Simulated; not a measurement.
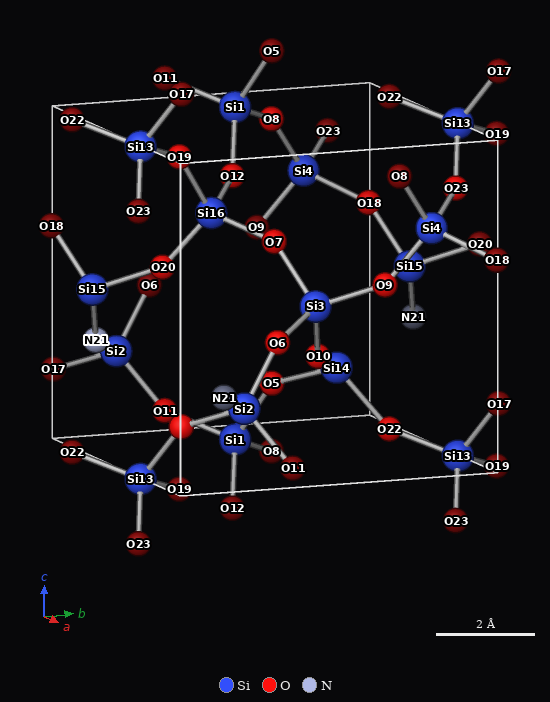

**Figure 1.** The structure as given in the input (ball-and-stick view of the cell of the calculation, seen slightly off an axis; neighbours outside the cell are drawn fainter; atoms are numbered from 1 in the order of the input). An atom can appear more than once, as a periodic image.

## Geometry relaxation, with input and output: Si8NO14 (part 1 of 3)

- system: Si8NO14 (defect cell, 23 atoms in the cell)
- method: DFT r2SCAN, scalar-relativistic, plane waves, PAW, PAW set soft_1, spin-polarised

The structure derives from an entry of the Crystallography Open Database. It belongs to a series of runs on one base structure; here: end point A relaxed. Figures and captions count atoms from 1; the log counts them from 0 in places.

## Log
```
Engine: dft, aarch64-unknown-linux-gnu
Pseudopotentials: kind: paw
Pseudopotential: Si, paw, valence charge 4, recommended cutoff 500 eV (meta_gga), [file]
Pseudopotential: O, paw, valence charge 6, recommended cutoff 500 eV (meta_gga), [file]
Pseudopotential: N, paw, valence charge 5, recommended cutoff 500 eV (meta_gga), [file]
Functional definition: r2SCAN
  parameter k0 = 0.174
  parameter k1 = 0.065
  parameter a1 = 4.9479
  exchange = r2scan_x(k0 = k0, k1 = k1, a1 = a1)
  correlation = r2scan_c
Crystal: 23 atoms, lattice volume = 345.648 Å³
Basis set: ecut = 500 eV, 8773 PW (Γ), exchange–correlation on 216×216×216 points (64 copies of the dense FFT grid, shifted against one another)
Bands: 84, of which v1, the nominal top of the filled ones, is band 61 counted from 1 (60 counted from 0)
Symmetry: 1 space group operations
Space group: P1 (ITA 1), of the structure as read, at distance tolerance 7.0e-5 Å
Magnetic group: BNS 1.1 (UNI 1), of the structure as read, at distance tolerance 7.0e-5 Å
k-points: 8
Non-local potential: Si, projectors of the file, l = 0: 2, l = 1: 2, l = 2: 1
Non-local potential: O, projectors of the file, l = 0: 2, l = 1: 2, l = 2: 1
Non-local potential: N, projectors of the file, l = 0: 2, l = 1: 2, l = 2: 1
PAW form: soft (Blöchl's): semilocal exchange-correlation on the pseudo side does not see the compensation charge
PAW frozen core: Si, regenerated for the run's functional (the file was generated under x = pbe(κ = 0.804, μ = 0.2195149727645171), c = pbe(β = 0.06672455060314922))
PAW frozen core: O, regenerated for the run's functional (the file was generated under x = pbe(κ = 0.804, μ = 0.2195149727645171), c = pbe(β = 0.06672455060314922))
PAW frozen core: N, regenerated for the run's functional (the file was generated under x = pbe(κ = 0.804, μ = 0.2195149727645171), c = pbe(β = 0.06672455060314922))
PAW one-centre angular grid: Si, 302 points (default); XC on 160 Gauss nodes
PAW one-centre angular grid: O, 302 points (default); XC on 160 Gauss nodes
PAW one-centre angular grid: N, 302 points (default); XC on 160 Gauss nodes
Initial density: superposition of atomic densities (chi_scale 0.1, normalization cell, long waves kept (reshape's long-wave potential 0.30 eV rms))
Starting moments: Σ|m| = 1 μB on 1 of 23 sites
Initial wavefunctions: pseudopotential atomic-orbital guess
Functional: x = r2scan, c = r2scan; τ floored in thin density (d = 2e-4 eV/Å³)
SCF iter   1: F=-13454.443914 eV  HF=-13493.503266 eV  |F-HF|=3.91e1  |Δ(HF+E_count)|=         —  Δρ=6.81e-2 (↑5.90e-2 ↓6.81e-2)  dr2=5.80e1  dr2_τ=1.54e0  dr2_m=4.17e-1  M=0.640 μB ∫|m|=0.792 μB  β_m=0.30  ethr=3.10e-3  ⟨swp⟩=7.0  Hψ=6680  notcnv=0  defer=83
preconditioner: auto → Kerker (q_TF=auto, 2.290 Å⁻¹)  [metal: Δε(μ)=0.031 eV  Ē_g=14.729 eV  σ=0.050 eV  W_gap=0.33  n_scr=80 (ndim 8)  ℏωp=19.2 eV  f_vac=0.109  D(μ)=10.00/eV (n_scr^D=80)]
spin=Collinear: Kerker preconditioning applied to the charge; magnetization (m = ρ↑ − ρ↓) channel mixes plain (no charge-response kernel on spin).
SCF iter   2: F=-13471.224042 eV  HF=-13484.020142 eV  |F-HF|=1.28e1  |Δ(HF+E_count)|=    9.48e0  Δρ=3.97e-2 (↑3.39e-2 ↓3.97e-2)  dr2=2.26e1  dr2_τ=1.37e-1  dr2_m=2.37e-1  M=1.000 μB ∫|m|=1.102 μB  β_m=0.30  ethr=3.10e-3  ⟨swp⟩=3.0  Hψ=2782  notcnv=0  defer=276  κ⁻¹=1.0e0(r=1)
preconditioner: auto → Resta (q_TF=auto, 2.290 Å⁻¹)  ε∞=2.5  [insulator: Δε(μ)=0.285 eV  Ē_g=17.961 eV  σ=0.050 eV  W_gap=1.00  n_scr=80 (ndim 8)  ℏωp=22.0 eV  f_vac=0.105  D(μ)=0.00/eV (n_scr^D=0)  ε∞_Penn≈2.5]
spin=Collinear: Resta preconditioning applied to the charge; magnetization (m = ρ↑ − ρ↓) channel mixes plain (no charge-response kernel on spin).
SCF iter   3: F=-13480.200484 eV  HF=-13480.154630 eV  |F-HF|=4.59e-2  |Δ(HF+E_count)|=    3.87e0  Δρ=1.75e-2 (↑1.75e-2 ↓1.74e-2)  dr2=2.42e0  dr2_τ=1.35e-1  dr2_m=7.59e-2  M=1.000 μB ∫|m|=1.084 μB  β_m=0.30  ethr=3.10e-3  ⟨swp⟩=4.2  Hψ=2894  notcnv=0  defer=279  κ⁻¹=2.1e-2(r=2)
SCF iter   4: F=-13480.471944 eV  HF=-13480.449835 eV  |F-HF|=2.21e-2  |Δ(HF+E_count)|=   2.95e-1  Δρ=9.61e-3 (↑9.16e-3 ↓9.61e-3)  dr2=8.13e-1  dr2_τ=1.00e-2  dr2_m=4.39e-2  M=1.000 μB ∫|m|=1.082 μB  β_m=0.30  ethr=2.00e-3  ⟨swp⟩=2.6  Hψ=2325  notcnv=0  defer=288  κ⁻¹=9.3e-3(r=3)
SCF iter   5: F=-13480.545973 eV  HF=-13480.528214 eV  |F-HF|=1.78e-2  |Δ(HF+E_count)|=   7.84e-2  Δρ=4.48e-3 (↑3.62e-3 ↓4.48e-3)  dr2=1.21e-1  dr2_τ=1.57e-3  dr2_m=3.40e-2  M=1.000 μB ∫|m|=1.082 μB  β_m=1.00  ethr=6.72e-4  ⟨swp⟩=3.3  Hψ=2070  notcnv=0  defer=288  κ⁻¹=3.1e-4(r=4)
SCF iter   6: F=-13480.594587 eV  HF=-13480.592222 eV  |F-HF|=2.37e-3  |Δ(HF+E_count)|=   6.40e-2  Δρ=1.95e-3 (↑1.22e-3 ↓1.95e-3)  dr2=2.88e-2  dr2_τ=9.57e-4  dr2_m=3.26e-3  M=1.000 μB ∫|m|=1.113 μB  β_m=0.30  ethr=9.99e-5  ⟨swp⟩=3.1  Hψ=2507  notcnv=0  defer=288  κ⁻¹=1.8e-4(r=5)
SCF iter   7: F=-13480.607753 eV  HF=-13480.598532 eV  |F-HF|=9.22e-3  |Δ(HF+E_count)|=   6.31e-3  Δρ=1.07e-3 (↑8.39e-4 ↓1.07e-3)  dr2=5.51e-3  dr2_τ=1.18e-4  dr2_m=1.73e-3  M=1.000 μB ∫|m|=1.116 μB  β_m=1.00  ethr=2.38e-5  ⟨swp⟩=2.0  Hψ=1956  notcnv=0  defer=288  κ⁻¹=5.2e-5(r=6)
SCF iter   8: F=-13480.610628 eV  HF=-13480.609584 eV  |F-HF|=1.04e-3  |Δ(HF+E_count)|=   1.11e-2  Δρ=6.88e-4 (↑3.85e-4 ↓6.88e-4)  dr2=4.28e-3  dr2_τ=2.48e-5  dr2_m=3.39e-4  M=1.000 μB ∫|m|=1.125 μB  β_m=0.30  ethr=4.55e-6  ⟨swp⟩=3.0  Hψ=1918  notcnv=0  defer=288  κ⁻¹=2.4e-6(r=7)
SCF iter   9: F=-13480.612654 eV  HF=-13480.611045 eV  |F-HF|=1.61e-3  |Δ(HF+E_count)|=   1.46e-3  Δρ=3.45e-4 (↑2.56e-4 ↓3.45e-4)  dr2=6.20e-4  dr2_τ=1.01e-5  dr2_m=1.83e-4  M=1.000 μB ∫|m|=1.126 μB  β_m=1.00  ethr=3.54e-6  ⟨swp⟩=2.0  Hψ=1640  notcnv=0  defer=288  κ⁻¹=1.2e-6(r=8)
SCF iter  10: F=-13480.613417 eV  HF=-13480.612662 eV  |F-HF|=7.56e-4  |Δ(HF+E_count)|=   1.62e-3  Δρ=1.49e-4 (↑1.49e-4 ↓1.44e-4)  dr2=7.93e-5  dr2_τ=2.01e-6  dr2_m=5.06e-5  M=1.000 μB ∫|m|=1.129 μB  β_m=0.30  ethr=5.13e-7  ⟨swp⟩=3.0  Hψ=1969  notcnv=0  defer=288  κ⁻¹=1.1e-6(r=8)
SCF iter  11: F=-13480.613468 eV  HF=-13480.613077 eV  |F-HF|=3.91e-4  |Δ(HF+E_count)|=   4.16e-4  Δρ=1.30e-4 (↑1.14e-4 ↓1.30e-4)  dr2=8.14e-5  dr2_τ=6.96e-7  dr2_m=3.60e-5  M=1.000 μB ∫|m|=1.130 μB  β_m=1.20  ethr=1.86e-8  ⟨swp⟩=5.4  Hψ=4654  notcnv=0
Mixer restart at iter 11: flushing history
spin-set hold released at iteration 11 (site moments contracting): the magnetisation degrees of freedom join the quasi-Newton model from the next iteration; the mixer history was flushed
SCF iter  12: F=-13480.613640 eV  HF=-13480.613444 eV  |F-HF|=1.96e-4  |Δ(HF+E_count)|=   3.66e-4  Δρ=7.11e-5 (↑7.11e-5 ↓6.28e-5)  dr2=3.58e-5  dr2_τ=3.76e-7  dr2_m=8.10e-6  M=1.000 μB ∫|m|=1.132 μB  β_m=1.20  ethr=6.55e-8  ⟨swp⟩=3.0  Hψ=2435  notcnv=0  defer=288  κ⁻¹=1.0e0(r=1)
SCF iter  13: F=-13480.613689 eV  HF=-13480.613616 eV  |F-HF|=7.34e-5  |Δ(HF+E_count)|=   1.72e-4  Δρ=4.43e-5 (↑4.43e-5 ↓3.95e-5)  dr2=2.14e-5  dr2_τ=1.02e-7  dr2_m=1.24e-6  M=1.000 μB ∫|m|=1.133 μB  β_m=1.20  ethr=1.86e-8  ⟨swp⟩=5.8  Hψ=4715  notcnv=0  κ⁻¹=7.4e-2(r=2)
iter 14 did not close the SCF: its close was put off for a magnetic moment that had not settled (scf_convergence_deferred on its scf_iter line)
SCF iter  14: F=-13480.613699 eV  HF=-13480.613663 eV  |F-HF|=3.61e-5  |Δ(HF+E_count)|=   4.72e-5  Δρ=2.52e-5 (↑2.30e-5 ↓2.52e-5)  dr2=6.33e-6  dr2_τ=3.70e-8  dr2_m=4.63e-7  M=1.000 μB ∫|m|=1.133 μB  β_m=1.20  ethr=1.77e-8  ⟨swp⟩=5.0  Hψ=4110  notcnv=0  κ⁻¹=2.5e-2(r=3)
iter 15 did not close the SCF: its close was put off for a magnetic moment that had not settled (scf_convergence_deferred on its scf_iter line)
SCF iter  15: F=-13480.613703 eV  HF=-13480.613700 eV  |F-HF|=3.09e-6  |Δ(HF+E_count)|=   3.67e-5  Δρ=2.11e-5 (↑1.08e-5 ↓2.11e-5)  dr2=3.27e-6  dr2_τ=3.99e-8  dr2_m=2.58e-7  M=1.000 μB ∫|m|=1.134 μB  β_m=1.20  ethr=5.23e-9  ⟨swp⟩=2.2  Hψ=4528  notcnv=0  κ⁻¹=7.5e-3(r=4)
iter 16 did not close the SCF: its close was put off for a magnetic moment that had not settled (scf_convergence_deferred on its scf_iter line)
SCF iter  16: F=-13480.613703 eV  HF=-13480.613703 eV  |F-HF|=9.69e-8  |Δ(HF+E_count)|=   3.50e-6  Δρ=1.41e-5 (↑8.66e-6 ↓1.41e-5)  dr2=1.47e-6  dr2_τ=1.31e-8  dr2_m=1.83e-7  M=1.000 μB ∫|m|=1.134 μB  β_m=1.20  ethr=2.71e-9  ⟨swp⟩=2.0  Hψ=3851  notcnv=0  κ⁻¹=3.2e-3(r=5)
SCF iter  17: F=-13480.613704 eV  HF=-13480.613704 eV  |F-HF|=2.31e-7  |Δ(HF+E_count)|=   7.65e-7  Δρ=4.72e-6 (↑4.72e-6 ↓3.31e-6)  dr2=1.99e-7  dr2_τ=1.28e-9  dr2_m=1.80e-8  M=1.000 μB ∫|m|=1.134 μB  ethr=1.22e-9  ⟨swp⟩=2.0  Hψ=3557  notcnv=0
SCF 1 converged in 17 iterations: F = -13480.613704 eV  dr2 = 1.99e-7
[...]
  greatest PAW one-centre occupation: 0.876 electrons in one spin orbital (limit 2), on the O atom at site 9 (counted from 0), in its partial waves of l = 0
relax step   1: F+E_penalty+E_count = -13480.61370400 eV  Δ(F+E_penalty+E_count) = +0.000e0 eV  max|allowed force component| = 4.175e0 eV/Å  Δτ_max = 0.0000 Å  (17 SCF iters, dr2 threshold 2.25e-5 eV, accepted)
Initial density: handed on by an earlier stage of this run
Starting moments: Σ|m| = 1 μB on 1 of 23 sites; this step starts from the density that it was given
Initial wavefunctions: those handed on with the density
preconditioner: auto → Resta (q_TF=auto, 2.290 Å⁻¹)  ε∞=2.7  [insulator: Δε(μ)=0.568 eV  Ē_g=17.099 eV  σ=0.050 eV  W_gap=1.00  n_scr=80 (ndim 8)  ℏωp=22.0 eV  f_vac=0.223  D(μ)=0.00/eV (n_scr^D=0)  ε∞_Penn≈2.7]
spin=Collinear: Resta preconditioning applied to the charge; magnetization (m = ρ↑ − ρ↓) channel mixes plain (no charge-response kernel on spin).
  greatest PAW one-centre occupation: 0.873 electrons in one spin orbital (limit 2), on the O atom at site 9 (counted from 0), in its partial waves of l = 0
relax step   2: F+E_penalty+E_count = -13481.37150662 eV  Δ(F+E_penalty+E_count) = -7.578e-1 eV  max|allowed force component| = 2.504e0 eV/Å  Δτ_max = 0.0955 Å  (10 SCF iters, dr2 threshold 1.00e-4 eV, accepted)
preconditioner: auto → Resta (q_TF=auto, 2.290 Å⁻¹)  ε∞=2.7  [insulator: Δε(μ)=0.804 eV  Ē_g=17.028 eV  σ=0.050 eV  W_gap=1.00  n_scr=80 (ndim 8)  ℏωp=22.0 eV  f_vac=0.221  D(μ)=0.00/eV (n_scr^D=0)  ε∞_Penn≈2.7]
spin=Collinear: Resta preconditioning applied to the charge; magnetization (m = ρ↑ − ρ↓) channel mixes plain (no charge-response kernel on spin).
  greatest PAW one-centre occupation: 0.870 electrons in one spin orbital (limit 2), on the O atom at site 16 (counted from 0), in its partial waves of l = 0
relax step   3: F+E_penalty+E_count = -13482.03936263 eV  Δ(F+E_penalty+E_count) = -6.679e-1 eV  max|allowed force component| = 4.963e-1 eV/Å  Δτ_max = 0.2000 Å  (9 SCF iters, dr2 threshold 1.00e-4 eV, accepted)
preconditioner: auto → Resta (q_TF=auto, 2.290 Å⁻¹)  ε∞=2.7  [insulator: Δε(μ)=1.153 eV  Ē_g=17.001 eV  σ=0.050 eV  W_gap=1.00  n_scr=80 (ndim 8)  ℏωp=22.0 eV  f_vac=0.218  D(μ)=0.00/eV (n_scr^D=0)  ε∞_Penn≈2.7]
spin=Collinear: Resta preconditioning applied to the charge; magnetization (m = ρ↑ − ρ↓) channel mixes plain (no charge-response kernel on spin).
  greatest PAW one-centre occupation: 0.871 electrons in one spin orbital (limit 2), on the O atom at site 16 (counted from 0), in its partial waves of l = 0
relax step   4: F+E_penalty+E_count = -13482.13314163 eV  Δ(F+E_penalty+E_count) = -9.378e-2 eV  max|allowed force component| = 2.635e-1 eV/Å  Δτ_max = 0.2000 Å  (10 SCF iters, dr2 threshold 1.54e-5 eV, accepted)
preconditioner: auto → Resta (q_TF=auto, 2.290 Å⁻¹)  ε∞=2.7  [insulator: Δε(μ)=1.106 eV  Ē_g=17.004 eV  σ=0.050 eV  W_gap=1.00  n_scr=80 (ndim 8)  ℏωp=22.0 eV  f_vac=0.219  D(μ)=0.00/eV (n_scr^D=0)  ε∞_Penn≈2.7]
spin=Collinear: Resta preconditioning applied to the charge; magnetization (m = ρ↑ − ρ↓) channel mixes plain (no charge-response kernel on spin).
relax step   5: F+E_penalty+E_count = -13482.21079032 eV  Δ(F+E_penalty+E_count) = -7.765e-2 eV  max|allowed force component| = 5.205e-1 eV/Å  Δτ_max = 0.2000 Å  (11 SCF iters, dr2 threshold 4.34e-6 eV, accepted)
preconditioner: auto → Resta (q_TF=auto, 2.290 Å⁻¹)  ε∞=2.7  [insulator: Δε(μ)=1.042 eV  Ē_g=16.964 eV  σ=0.050 eV  W_gap=1.00  n_scr=80 (ndim 8)  ℏωp=22.0 eV  f_vac=0.220  D(μ)=0.00/eV (n_scr^D=0)  ε∞_Penn≈2.7]
spin=Collinear: Resta preconditioning applied to the charge; magnetization (m = ρ↑ − ρ↓) channel mixes plain (no charge-response kernel on spin).
  greatest PAW one-centre occupation: 0.870 electrons in one spin orbital (limit 2), on the O atom at site 10 (counted from 0), in its partial waves of l = 0
relax step   6: F+E_penalty+E_count = -13482.29623875 eV  Δ(F+E_penalty+E_count) = -8.545e-2 eV  max|allowed force component| = 6.517e-1 eV/Å  Δτ_max = 0.1593 Å  (9 SCF iters, dr2 threshold 7.64e-5 eV, accepted)
preconditioner: auto → Resta (q_TF=auto, 2.290 Å⁻¹)  ε∞=2.7  [insulator: Δε(μ)=0.874 eV  Ē_g=16.858 eV  σ=0.050 eV  W_gap=1.00  n_scr=80 (ndim 8)  ℏωp=22.0 eV  f_vac=0.220  D(μ)=0.00/eV (n_scr^D=0)  ε∞_Penn≈2.7]
spin=Collinear: Resta preconditioning applied to the charge; magnetization (m = ρ↑ − ρ↓) channel mixes plain (no charge-response kernel on spin).
  greatest PAW one-centre occupation: 0.871 electrons in one spin orbital (limit 2), on the O atom at site 10 (counted from 0), in its partial waves of l = 0
relax step   7: F+E_penalty+E_count = -13482.32020474 eV  Δ(F+E_penalty+E_count) = -2.397e-2 eV  max|allowed force component| = 6.596e-1 eV/Å  Δτ_max = 0.1916 Å  (10 SCF iters, dr2 threshold 1.00e-4 eV, accepted)
preconditioner: auto → Resta (q_TF=auto, 2.290 Å⁻¹)  ε∞=2.7  [insulator: Δε(μ)=1.028 eV  Ē_g=17.004 eV  σ=0.050 eV  W_gap=1.00  n_scr=80 (ndim 8)  ℏωp=22.0 eV  f_vac=0.224  D(μ)=0.00/eV (n_scr^D=0)  ε∞_Penn≈2.7]
spin=Collinear: Resta preconditioning applied to the charge; magnetization (m = ρ↑ − ρ↓) channel mixes plain (no charge-response kernel on spin).
relax step   8: F+E_penalty+E_count = -13482.40109108 eV  Δ(F+E_penalty+E_count) = -8.089e-2 eV  max|allowed force component| = 5.722e-1 eV/Å  Δτ_max = 0.1550 Å  (8 SCF iters, dr2 threshold 1.00e-4 eV, accepted)
preconditioner: auto → Resta (q_TF=auto, 2.290 Å⁻¹)  ε∞=2.7  [insulator: Δε(μ)=0.974 eV  Ē_g=17.017 eV  σ=0.050 eV  W_gap=1.00  n_scr=80 (ndim 8)  ℏωp=22.0 eV  f_vac=0.225  D(μ)=0.00/eV (n_scr^D=0)  ε∞_Penn≈2.7]
spin=Collinear: Resta preconditioning applied to the charge; magnetization (m = ρ↑ − ρ↓) channel mixes plain (no charge-response kernel on spin).
  greatest PAW one-centre occupation: 0.872 electrons in one spin orbital (limit 2), on the O atom at site 16 (counted from 0), in its partial waves of l = 0
relax step   9: F+E_penalty+E_count = -13482.43081374 eV  Δ(F+E_penalty+E_count) = -2.972e-2 eV  max|allowed force component| = 7.237e-1 eV/Å  Δτ_max = 0.2000 Å  (9 SCF iters, dr2 threshold 1.00e-4 eV, accepted)
preconditioner: auto → Resta (q_TF=auto, 2.290 Å⁻¹)  ε∞=2.7  [insulator: Δε(μ)=1.050 eV  Ē_g=16.980 eV  σ=0.050 eV  W_gap=1.00  n_scr=80 (ndim 8)  ℏωp=22.0 eV  f_vac=0.225  D(μ)=0.00/eV (n_scr^D=0)  ε∞_Penn≈2.7]
spin=Collinear: Resta preconditioning applied to the charge; magnetization (m = ρ↑ − ρ↓) channel mixes plain (no charge-response kernel on spin).
relax step  10: F+E_penalty+E_count = -13482.41775234 eV  Δ(F+E_penalty+E_count) = +1.306e-2 eV  max|allowed force component| = 9.863e-1 eV/Å  Δτ_max = 0.2000 Å  (9 SCF iters, dr2 threshold 1.00e-4 eV, rejected (line search))
preconditioner: auto → Resta (q_TF=auto, 2.290 Å⁻¹)  ε∞=2.7  [insulator: Δε(μ)=1.158 eV  Ē_g=17.042 eV  σ=0.050 eV  W_gap=1.00  n_scr=80 (ndim 8)  ℏωp=22.0 eV  f_vac=0.225  D(μ)=0.00/eV (n_scr^D=0)  ε∞_Penn≈2.7]
spin=Collinear: Resta preconditioning applied to the charge; magnetization (m = ρ↑ − ρ↓) channel mixes plain (no charge-response kernel on spin).
```

Timing: the r2SCAN relaxation behind this (23 atoms in its input) took 13 min of wall time on 4 threads of Arm Neoverse V2, with a peak memory of 1.9 GiB. The command was `dft run input.yaml --threads 4 --pin off --max-ram 10240MiB --backend cpu --events-out ev --progress --plain --runs-dir out`. The host was shared, and the program was a development build.
